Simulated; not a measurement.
# 1H-WTe₂ bilayer: what Al Kα photoemission sees of the valence band

1H-WTe₂ bilayer; a = 3.562 Å in the plane. Computed with PBEsol (a plane-wave cutoff of 420 eV and 12 × 12 × 1 k-points). Each shell's density of states is weighted with its atomic cross section and its angular factor (unpolarised light, analyser at 45°) and broadened (Gaussian of 0.1 eV, Lorentzian of 0.2 eV growing by 0.03 eV per eV of depth). Atoms further below the surface count less.

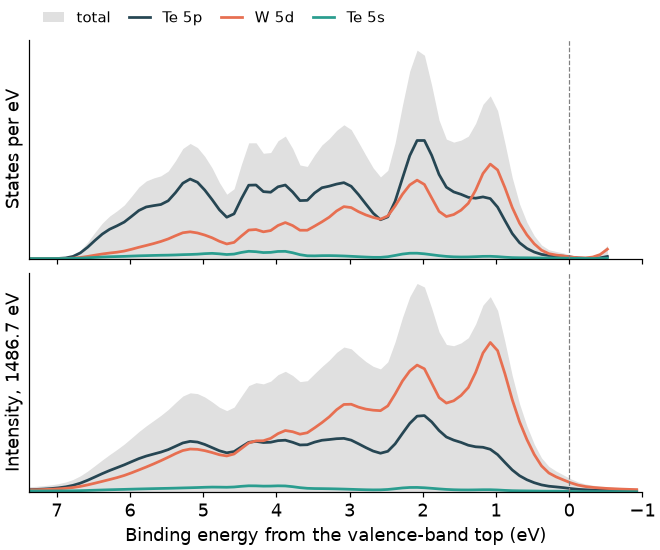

Of the filled states in the plot 35 % are W 5d, but they give 58 % of the intensity that these states yield at 1486.7 eV, since their cross section per electron is the larger one. In the plot the spectrum peaks at 1.1 eV (W 5d, 76 %), 2.1 eV (W 5d, 61 %), 3.1 eV (W 5d, 60 %), 3.9 eV (W 5d, 51 %) and 5.2 eV (Te 5p, 51 %). Deeper filled states (mostly Te 5s, near 12.2 eV) aren't shown.

Measured spectra hold satellites and a background too, and their peaks are shifted by self-energy effects. Spin–orbit coupling is left out; with W and Te it would split and shift some states. The stable form of such sheets is the distorted 1T′ one, which has next to no gap.

Cost of the run (SCF, states at listed k-points, fields at the nuclei and DOS, PBEsol, Te2W, 6 atoms, k-mesh 12×12×1, cutoff 420 eV): 28 s of wall time on 2 threads of Arm Neoverse V1, shared host.
